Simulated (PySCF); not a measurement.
# UM06-L/cc-pVTZ run of HSe (SMILES [SeH])

What is the energy change on altering one bond length of HSe at UM06-L/cc-pVTZ? Input form: a Python script.

Program for the calculation: PySCF 2.14.0.

11 further runs of the same task are left out: 1 that didn't finish, 10 set aside as unsound or not needed. Runs told in other sessions of the task aren't counted.

## 1. The molecule

HSe: 2 atoms, total charge 0, spin state doublet. As SMILES, `[SeH]`. The coordinates come from a PBE0-D4/def2-TZVP relaxation.

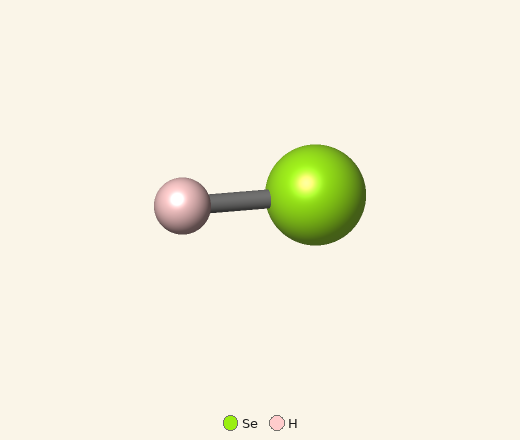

Viewed from a chosen angle; selenium green, hydrogen pink.

## 2. The energy at UM06-L/cc-pVTZ

geometry.xyz

```xyz
2
HSe
Se    -0.624700     0.225700    -0.315900
H      0.624700    -0.225700     0.315900
```

run.py

```python
# [SeH]
from pyscf import gto, dft

mol = gto.M(
    atom='geometry.xyz',
    spin=1,
    verbose=3,
    basis='cc-pvtz',
    max_memory=1860,
    charge=0,
)

calc0 = dft.UKS(mol)
calc0.xc = 'm06-l'
calc0.conv_tol = 1e-10
calc0.grids.level = 5
calc0.kernel()
if not calc0.converged:
    calc0 = calc0.newton().run(calc0.mo_coeff, calc0.mo_occ)

energy = calc0.e_tot
print('Final energy', energy)
```

Command:

```bash
OMP_NUM_THREADS=1 python run.py
```

What it wrote:

```text
converged SCF energy = -2402.07822144138  <S^2> = 0.75492064  2S+1 = 2.0049146
Final energy -2402.078221441378
```

It took 11 s on 1 thread of Arm Neoverse V1, shared host; peak memory 0.32 GiB.

## 3. The distorted shape at the same level

input.xyz

```xyz
2
HSe
Se    -0.812122     0.293414    -0.410676
H      0.624700    -0.225700     0.315900
```

job.py

```python
from pyscf import gto, dft

mol = gto.M(
    atom='input.xyz',
    verbose=4,
    basis='cc-pvtz',
    charge=0,
    spin=1,
    max_memory=1860,
)

ks = dft.UKS(mol, xc='m06-l')
ks.conv_tol = 1e-10
ks.grids.level = 5
ks.kernel()
if not ks.converged:
    ks = ks.newton().run(ks.mo_coeff, ks.mo_occ)

e_final = ks.e_tot
print('Final energy', e_final)
```

Command:

```bash
OMP_NUM_THREADS=1 python job.py
```

What it wrote:

```text
PySCF version 2.14.0

[INPUT] num. atoms = 2
[INPUT] num. electrons = 35
[INPUT] charge = 0
[INPUT] spin (= nelec alpha-beta = 2S) = 1
[INPUT] symmetry False subgroup None
[INPUT] Mole.unit = angstrom
[INPUT] Symbol           X                Y                Z      unit          X                Y                Z       unit  Magmom
[INPUT]  1 Se    -0.812122000000   0.293414000000  -0.410676000000 AA   -1.534688159734   0.554472101113  -0.776065165932 Bohr   0.0
[INPUT]  2 H      0.624700000000  -0.225700000000   0.315900000000 AA    1.180511910016  -0.426511186314   0.596964482750 Bohr   0.0

nuclear repulsion = 10.635469226268
number of shells = 16
number of NR pGTOs = 127
number of NR cGTOs = 57
basis = cc-pvtz
ecp = {}

******** <class 'pyscf.dft.uks.UKS'> ********
method = UKS
initial guess = minao
damping factor = 0
level_shift factor = 0
DIIS = <class 'pyscf.scf.diis.CDIIS'>
diis_start_cycle = 1
diis_space = 8
diis_damp = 0
SCF conv_tol = 1e-10
SCF conv_tol_grad = None
SCF max_cycles = 50
direct_scf = True
direct_scf_tol = 1e-13
number electrons alpha = 18  beta = 17
XC library pyscf.dft.libxc version 7.0.0
    S. Lehtola, C. Steigemann, M. J.T. Oliveira, and M. A.L. Marques.,  SoftwareX 7, 1–5 (2018)
XC functionals = m06-l
    Y. Zhao and D. G. Truhlar.,  Theor. Chem. Acc. 120, 215 (2008)
radial grids:
    Treutler-Ahlrichs [JCP 102, 346 (1995); DOI:10.1063/1.469408] (M4) radial grids

becke partition: Becke, JCP 88, 2547 (1988); DOI:10.1063/1.454033
pruning grids: <function nwchem_prune>
grids dens level: 5
symmetrized grids: False
atomic radii adjust function: <function treutler_atomic_radii_adjust>
small_rho_cutoff = 0
Set gradient conv threshold to 1e-05
tot grids = 68280
init E= -2401.08832999839
[... the frontier-level lines of each cycle are left out ...]



cycle= 1 E= -2402.05712989964  delta_E= -0.969  |g|= 0.142  |ddm|= 0.745
cycle= 2 E= -2402.06254270692  delta_E= -0.00541  |g|= 0.0797  |ddm|= 0.156
cycle= 3 E= -2402.06413368391  delta_E= -0.00159  |g|= 0.0163  |ddm|= 0.0642
cycle= 4 E= -2402.06424323799  delta_E= -0.00011  |g|= 0.0125  |ddm|= 0.0269
cycle= 5 E= -2402.06436334159  delta_E= -0.00012  |g|= 0.00237  |ddm|= 0.0134
cycle= 6 E= -2402.06436656437  delta_E= -3.22e-06  |g|= 0.000523  |ddm|= 0.00281
cycle= 7 E= -2402.06436678927  delta_E= -2.25e-07  |g|= 0.000106  |ddm|= 0.000678
cycle= 8 E= -2402.06436681099  delta_E= -2.17e-08  |g|= 2.99e-05  |ddm|= 0.000237
cycle= 9 E= -2402.06436681335  delta_E= -2.37e-09  |g|= 5.57e-06  |ddm|= 0.000103
cycle= 10 E= -2402.06436681341  delta_E= -5.82e-11  |g|= 9.5e-07  |ddm|= 1.54e-05
Extra cycle  E= -2402.06436681341  delta_E= -1.36e-12  |g|= 5.48e-07  |ddm|= 2.24e-06
converged SCF energy = -2402.06436681341  <S^2> = 0.75530016  2S+1 = 2.0052932
Final energy -2402.064366813413
```

Wall time 11 s (1 thread of Arm Neoverse V1, shared host); peak memory 0.32 GiB.

## 4. Summary of results

At UM06-L/cc-pVTZ:

```
                                                          quantity           value
                                         first shape: total energy  -2402.07822 Eh
                                        first shape: dipole moment          0.54 D
                   first shape: HOMO energy (highest over α and β)        -5.90 eV
                    first shape: LUMO energy (lowest over α and β)        -5.27 eV
                                                 first shape: ⟨S²⟩           0.755
                                     distorted shape: total energy  -2402.06437 Eh
                                    distorted shape: dipole moment          0.40 D
               distorted shape: HOMO energy (highest over α and β)        -5.89 eV
                distorted shape: LUMO energy (lowest over α and β)        -5.26 eV
                                             distorted shape: ⟨S²⟩           0.755
energy change with the Se1–H2 bond stretched from 1.471 to 1.692 Å        0.377 eV
```

What this shows: With the Se1–H2 bond stretched from 1.471 to 1.692 Å the energy rises by 0.38 eV (36.4 kJ/mol). The first shape isn't relaxed at this level, so the change isn't measured from a minimum.
